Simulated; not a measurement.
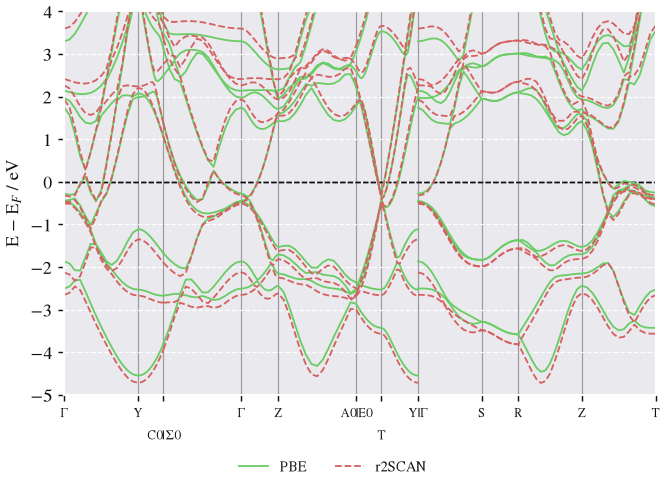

Band structures of TaH, space group Aem2, 4 atoms in the cell, by two methods on the same cell. Each is counted from its own Fermi level.

How do the methods compare?

Both give a metal. The 4 bands that come within 1 eV of the Fermi level differ by 0.11 eV on average and by 0.27 eV at most (at C0).

Settings. PBE: DFT PBE, scalar-relativistic, plane waves, PAW, no spin polarisation, 10×16×16 k mesh, 420 eV cutoff. r2SCAN: DFT r2SCAN, scalar-relativistic, plane waves, PAW, no spin polarisation, 10×16×16 k mesh, 500 eV cutoff, Gaussian smearing of 0.1 eV.

The structure is an invented one, so it need not be a known or stable phase. Spin-orbit coupling is left out, which matters for Ta.

Run times: of two timed runs behind this (inputs of 4 atoms), the shorter needed 2.8 min of wall time and the longer 5.4 min, on one thread of Intel Xeon at 2.7 GHz. The hosts were shared, and the program was a development build.
